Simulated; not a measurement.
**Single-point calculation, with input and output: FePt**

System: FePt (2 atoms in the cell).
Method: DFT PBE, scalar-relativistic, plane waves, PAW, spin-polarised.

The structure derives from an entry of the Crystallography Open Database. It belongs to a series of runs on one base structure; here: atom 1 (Fe) moved by (-0.450, +0.000) A along y and z. Figures and captions count atoms from 1; the log counts them from 0 in places.

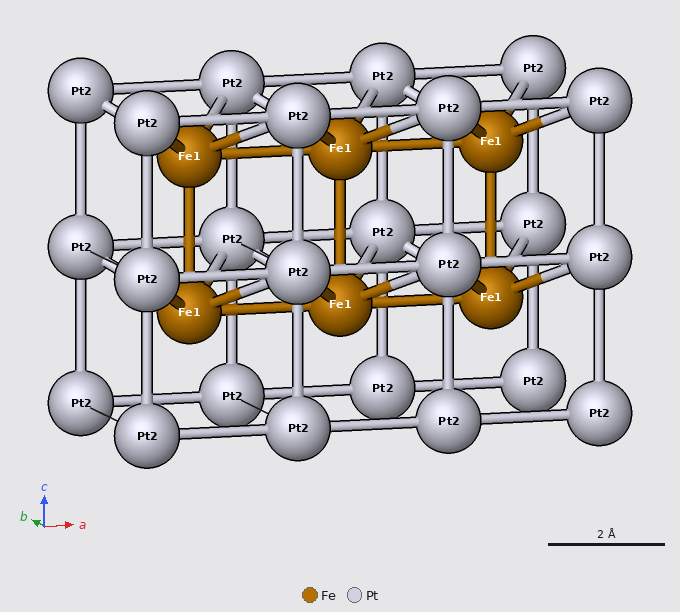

The input geometry (ball-and-stick view of the cell of the calculation, set on other vectors, repeated 3 × 1 × 2, seen slightly off an axis; atoms are numbered from 1 in the order of the input). An atom can appear more than once, as a periodic image.

**Input**
```yaml
crystal:
  lattice:
    - [2.7288184736, 0.0, 0.0]
    - [0.0, 2.7288184736, 0.0]
    - [0.0, 0.0, 3.7663822927]
  atoms:
    - { symbol: Fe, position: [0.5, 0.3350934647, 0.5], spin: 3.28 }
    - { symbol: Pt, position: [0.0, 0.0, 0.0], spin: 0.42 }
basis:
  ecutwfc: 420
kpoints:
  mp_grid: { grid: [22, 22, 16] }
hamiltonian:
  xc: pbe
scf:
  occupations: { method: gaussian, width: 0.15 }
output:
  forces: true
  stress: true
  eigenvalues: true
  populations: true
magnetization:
  spin_polarized: true
```

Command:
```bash
dft run input.yaml --threads 2 --pin off --max-ram 5120MiB --backend cpu --events-out ev --progress --plain --runs-dir out
```

**The program's output**
```
Engine: dft, aarch64-unknown-linux-gnu
Pseudopotentials: kind: paw
Pseudopotential: Fe, paw, valence charge 16, recommended cutoff 420 eV (normal), Fe.paw
Pseudopotential: Pt, paw, valence charge 18, recommended cutoff 420 eV (normal), Pt.paw
Functional definition: PBE
  parameter kappa = 0.804
  parameter beta = 0.06672455060314922
  exchange = pbe_x(kappa = kappa, mu = beta*pi^2/3)
  correlation = pbe_c(beta = beta)
Crystal: 2 atoms, lattice volume = 28.046 Å³
Basis set: ecut = 420 eV, 553 PW (Γ), exchange–correlation on 40×40×54 points (8 copies of the dense FFT grid, shifted against one another)
Bands: 23, of which v1, the nominal top of the filled ones, is band 17 counted from 1 (16 counted from 0)
Symmetry: 4 space group operations
Space group: Pmm2 (ITA 25), of the structure as read, at distance tolerance 3.0e-5 Å
Magnetic group: BNS 25.57 (UNI 155), of the structure as read, at distance tolerance 3.0e-5 Å
k-points: 1296 of 7744 (time reversal used)
Non-local potential: Fe, projectors of the file, l = 0: 3, l = 1: 2, l = 2: 3, l = 3: 1
Non-local potential: Pt, projectors of the file, l = 0: 3, l = 1: 2, l = 2: 2, l = 3: 1
PAW form: soft (Blöchl's): semilocal exchange-correlation on the pseudo side does not see the compensation charge
PAW one-centre angular grid: Fe, 590 points (default); XC on 64 Gauss nodes
PAW one-centre angular grid: Pt, 590 points (default); XC on 64 Gauss nodes
Initial density: superposition of atomic densities (chi_scale 0.1, normalization cell)
Starting moments: Σ|m| = 3.7 μB on 2 of 2 sites
Initial wavefunctions: pseudopotential atomic-orbital guess
Functional: x = pbe(κ = 0.804, μ = 0.2195149727645171), c = pbe(β = 0.06672455060314922)
SCF iter   1: F=—  HF=-17003.386881 eV  |F-HF|=—  |Δ(HF+E_count)|=         —  Δρ=5.03e-2 (↑3.50e-2 ↓5.03e-2)  dr2=2.11e0  dr2_m=4.90e-2  M=3.387 μB ∫|m|=3.433 μB  β_m=0.30  ethr=3.10e-3  ⟨swp⟩=4.7  Hψ=218553  notcnv=0
Mixer restart at iter 1: flushing history
preconditioner: auto → none  [metal: Δε(μ)=0.000 eV  Ē_g=9.428 eV  σ=0.150 eV  W_gap=0.00  n_scr=6 (ndim 8)  ℏωp=29.7 eV  f_vac=0.000  D(μ)=1.74/eV (n_scr^D=20)  sad-step TF]
SCF iter   2: F=—  HF=-17003.355076 eV  |F-HF|=—  |Δ(HF+E_count)|=   3.18e-2  Δρ=3.59e-2 (↑2.47e-2 ↓3.59e-2)  dr2=1.20e0  dr2_m=2.83e-2  M=3.368 μB ∫|m|=3.433 μB  β_m=0.64  ethr=3.10e-3  ⟨swp⟩=2.0  Hψ=92341  notcnv=0  defer=2514
SCF iter   3: F=—  HF=-17003.809590 eV  |F-HF|=—  |Δ(HF+E_count)|=   4.55e-1  Δρ=4.23e-2 (↑4.09e-2 ↓4.23e-2)  dr2=1.98e0  dr2_m=3.85e-3  M=3.421 μB ∫|m|=3.543 μB  β_m=0.44  ethr=3.10e-3  ⟨swp⟩=3.1  Hψ=122007  notcnv=0  defer=2611
SCF iter   4: F=—  HF=-17003.543359 eV  |F-HF|=—  |Δ(HF+E_count)|=   2.66e-1  Δρ=5.19e-3 (↑5.19e-3 ↓4.91e-3)  dr2=1.04e-2  dr2_m=1.95e-3  M=3.349 μB ∫|m|=3.473 μB  β_m=0.59  ethr=3.10e-3  ⟨swp⟩=2.2  Hψ=102811  notcnv=0  defer=2799
SCF iter   5: F=—  HF=-17003.558961 eV  |F-HF|=—  |Δ(HF+E_count)|=   1.56e-2  Δρ=1.88e-3 (↑1.23e-3 ↓1.88e-3)  dr2=1.41e-3  dr2_m=3.05e-4  M=3.341 μB ∫|m|=3.478 μB  β_m=0.65  ethr=3.07e-5  ⟨swp⟩=2.3  Hψ=120134  notcnv=0  defer=2581
SCF iter   6: F=—  HF=-17003.561474 eV  |F-HF|=—  |Δ(HF+E_count)|=   2.51e-3  Δρ=8.04e-4 (↑4.50e-4 ↓8.04e-4)  dr2=2.11e-4  dr2_m=5.17e-5  M=3.336 μB ∫|m|=3.480 μB  β_m=0.82  ethr=4.15e-6  ⟨swp⟩=2.2  Hψ=81794  notcnv=0  defer=2581
SCF iter   7: F=—  HF=-17003.561757 eV  |F-HF|=—  |Δ(HF+E_count)|=   2.83e-4  Δρ=3.68e-4 (↑1.06e-4 ↓3.68e-4)  dr2=5.70e-5  dr2_m=7.09e-6  M=3.333 μB ∫|m|=3.479 μB  β_m=0.91  ethr=6.21e-7  ⟨swp⟩=2.0  Hψ=79959  notcnv=0  defer=2581
SCF iter   8: F=—  HF=-17003.561757 eV  |F-HF|=—  |Δ(HF+E_count)|=   6.33e-7  Δρ=6.75e-5 (↑6.75e-5 ↓6.69e-5)  dr2=5.53e-6  dr2_m=2.83e-7  M=3.332 μB ∫|m|=3.479 μB  β_m=0.83  ethr=1.68e-7  ⟨swp⟩=2.0  Hψ=82744  notcnv=0  defer=2581
SCF iter   9: F=—  HF=-17003.561756 eV  |F-HF|=—  |Δ(HF+E_count)|=   1.46e-6  Δρ=4.34e-5 (↑1.40e-5 ↓4.34e-5)  dr2=1.21e-6  dr2_m=1.11e-7  M=3.332 μB ∫|m|=3.479 μB  β_m=0.72  ethr=1.63e-8  ⟨swp⟩=2.0  Hψ=85469  notcnv=0  defer=2581
SCF iter  10: F=—  HF=-17003.561756 eV  |F-HF|=—  |Δ(HF+E_count)|=   1.63e-7  Δρ=1.11e-5 (↑5.07e-6 ↓1.11e-5)  dr2=8.86e-8  dr2_m=3.40e-9  M=3.332 μB ∫|m|=3.479 μB  β_m=0.78  ethr=3.56e-9  ⟨swp⟩=1.7  Hψ=70137  notcnv=0  defer=2581
SCF iter  11: F=-17003.561756 eV  HF=-17003.561756 eV  |F-HF|=2.80e-8  |Δ(HF+E_count)|=   1.38e-8  Δρ=6.91e-6 (↑2.31e-6 ↓6.91e-6)  dr2=3.00e-8  dr2_m=1.60e-9  M=3.332 μB ∫|m|=3.479 μB  ethr=2.61e-10  ⟨swp⟩=5.1  Hψ=209385  notcnv=0
SCF 1 converged in 11 iterations: F = -17003.561756 eV  dr2 = 3.00e-8
  greatest PAW one-centre occupation: 1.003 electrons in one spin orbital (limit 2), on the Fe atom at site 0 (counted from 0), in its partial waves of l = 1
```

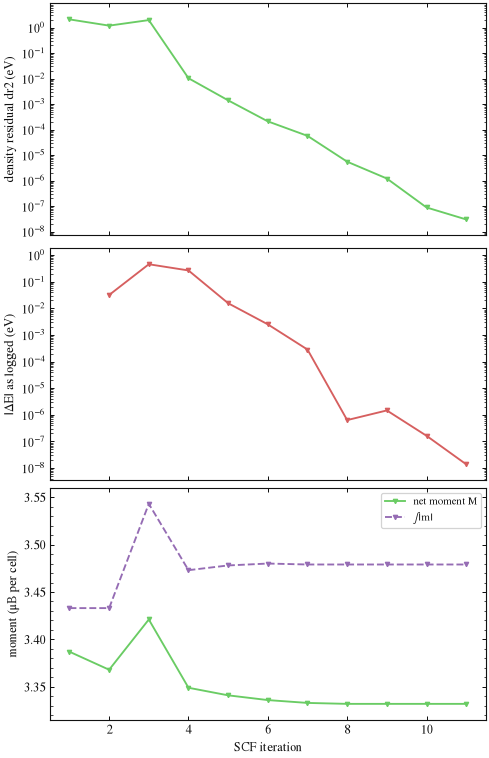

Convergence of the self-consistent field: density residual dr2, size of the energy change and magnetic moment against the SCF iteration. The residual falls almost steadily, with no more than small rises. The net moment stays at 3.3 μB per cell.

```
SCF converged after 11 iterations
Magnetization: 3.3324 μB (18.6662 up, 15.3338 down)
Absolute magnetization: 3.4801 μB (∫|ρ↑−ρ↓|, with the PAW one-centre terms)
Spin contamination: 0.0855 ħ² per cell (⟨S²⟩ above its minimum at these occupations)
Per-site moments (μB) at R_I (Å): [(2.9345574684472493, 1.0307685588264097), (0.4130753310888964, 1.0307685588264097)]
Free energy (F): -17003.561756 eV
Harris-Foulkes:  -17003.561756 eV  (|F-HF|=2.80e-8)
Internal energy: -17003.542907 eV  (E = F + TS)
E sigma→0 (E₀):  -17003.552332 eV
Entropy (-TS):   -0.018849 eV (-9.425 meV/atom)
Fermi energy:    20.199186 eV
--- Per-component energies (eV) ---
  E_band       = -380.934907
  E_kinetic    = 986.032775
  E_local      = -3749.431626  (includes V_loc(G=0)·N_el)
  E_nonlocal   = 422.382907
  E_hartree    = 1502.672577
  E_xc         = -379.346581
  E_vxc        = -454.184825  (∫ρ·V_xc dr)
  E_paw        = -10822.629608  (= ΣΔE_a)
  E_vpaw       = -591.085188  (= ΣTr[D̂ρ^β])
  E_aug_tail   = 0.001105  (compensation charges beyond the density's cutoff)
  E_ewald      = -4963.224456
  E_smearing   = -0.018849  (= −TS)
  E_closure    = 0.000000  (closes the sum)
  Σ components = -17003.561756   (vs F -17003.561756, Δ=0.00e0)
--- Forces (eV/Å), atoms counted from 1 ---
  atom   1  Fe     0.00000000     1.78488349     0.00000000
  atom   2  Pt     0.00000000    -1.78490938     0.00000000
  max |Σ_I F_I| component: 2.59e-5 eV/Å
--- Stress (GPa, compression-positive) ---
        8.480116       0.000000       0.000000
        0.000000       3.546017       0.000000
        0.000000       0.000000      16.796158
  P = ⅓ Tr σ = 9.6074 GPa (96.074 kbar)
--- Band table (eV; the first three rows and the last of 2592) ---
  k-point 0 ↑: bands = ["-78.5122", "-68.6525", "-34.8325", "-34.6066", "-34.5914", "-32.7622", "-32.6340", "-32.5991", "10.6574", "13.6963", "14.2772", "16.3224", "16.8287", "17.2975", "18.1788", "18.2122", "18.9240", "19.4053", "20.0865", "22.3204", "29.3336", "31.8429", "33.4756"]
  k-point 1 ↑: bands = ["-78.5122", "-68.6525", "-34.8317", "-34.6067", "-34.5913", "-32.7634", "-32.6342", "-32.5990", "10.7059", "13.7187", "14.2755", "16.3438", "16.7834", "17.3310", "18.1461", "18.2100", "18.9444", "19.3995", "20.0459", "22.0594", "29.6571", "31.9448", "33.4892"]
  k-point 2 ↑: bands = ["-78.5122", "-68.6526", "-34.8296", "-34.6071", "-34.5907", "-32.7668", "-32.6348", "-32.5985", "10.8495", "13.7839", "14.2712", "16.4075", "16.6685", "17.4152", "18.0535", "18.2023", "18.9942", "19.3779", "19.9356", "21.3982", "30.5054", "32.2431", "33.5276"]
  k-point 1295 ↓: bands = ["-78.2229", "-65.2350", "-32.6188", "-32.5534", "-32.4435", "-31.3850", "-31.3847", "-31.3742", "14.3263", "15.3040", "15.4924", "17.3956", "18.5636", "19.1267", "20.0466", "21.0657", "21.1400", "21.9293", "26.8717", "26.9550", "26.9560", "27.2372", "29.5809"]
--- Löwdin populations: 2 sites ---
  site symbol       q [e]    m [muB]
     0     Fe     15.6035     2.9574
     1     Pt     18.0179     0.4591
  spilling = 0.011134 (of n_electrons = 34.000000)
```

**File populations.tsv**
```
# site	symbol	l	j	q_up	q_dn
# orbitals = lowdin
# n_electrons = 34.000000
# spilling = 0.011134
0	Fe	0_3S	-	0.994697	0.995244
0	Fe	0_4S	-	0.438212	0.455997
0	Fe	1_3P	-	2.999144	2.998805
0	Fe	2_3D	-	4.848409	1.872995
1	Pt	0_5S	-	0.990700	0.990355
1	Pt	0_6S	-	0.524057	0.549433
1	Pt	1_5P	-	2.997737	2.997010
1	Pt	2_5D	-	4.726000	4.242635
```

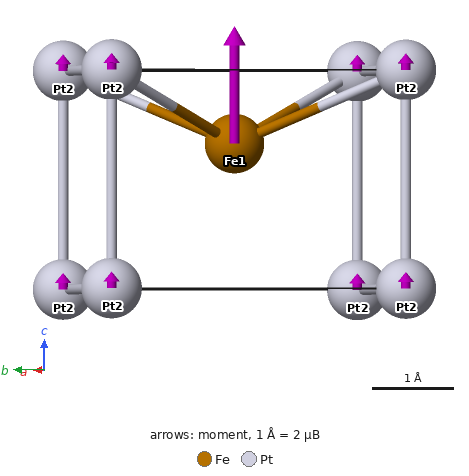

Magnetic moments of the sites as pink arrows (ball-and-stick view of the cell of the calculation, set on other vectors, seen at an oblique angle; atoms are numbered from 1 in the order of the input); small moments hardly show. The run is collinear, so the axis drawn is arbitrary. Site moments: Fe1 (2.93 μB); Pt2 (0.41 μB). They are counted near the atoms and needn't add up to the moment of the cell.

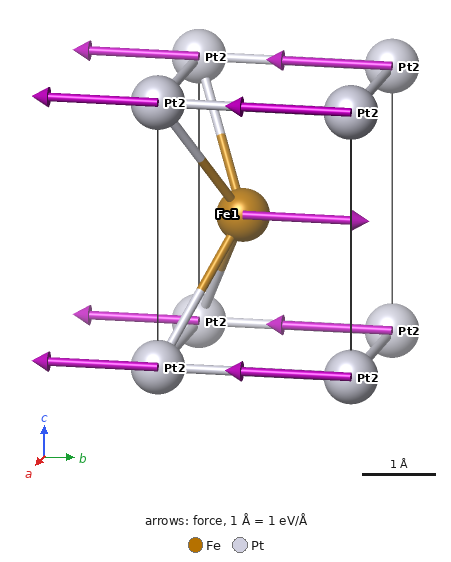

Forces on the atoms as pink arrows (ball-and-stick view of the cell of the calculation, seen slightly off an axis; atoms are numbered from 1 in the order of the input). The largest act on Pt2 (1.78 eV/Å); Fe1 (1.78 eV/Å). The geometry is not a stationary point of this energy.

**Results in brief**

| quantity | value |
| --- | --- |
| outcome | converged |
| space group (tolerance 0.01 Å) | Pmm2 (25) |
| electrons treated | 34 |
| free energy | −17003.5618 eV |
| Fermi energy | 20.199 eV |
| gap on the k-point mesh | none (metallic) |
| net moment of the cell | 3.33 μB |
| integrated absolute moment | 3.48 μB |
| pressure | 9.61 GPa |
| largest force (length of the vector) | 1.785 eV/Å |
| hardware | 2 threads of Arm Neoverse N1, 24 GiB of memory available, shared host |
| wall time | 3.9 min (CPU time 7.6 min) |
| peak memory | 1.6 GiB |

**Remarks**

Spin–orbit coupling is left out, which matters for Pt.
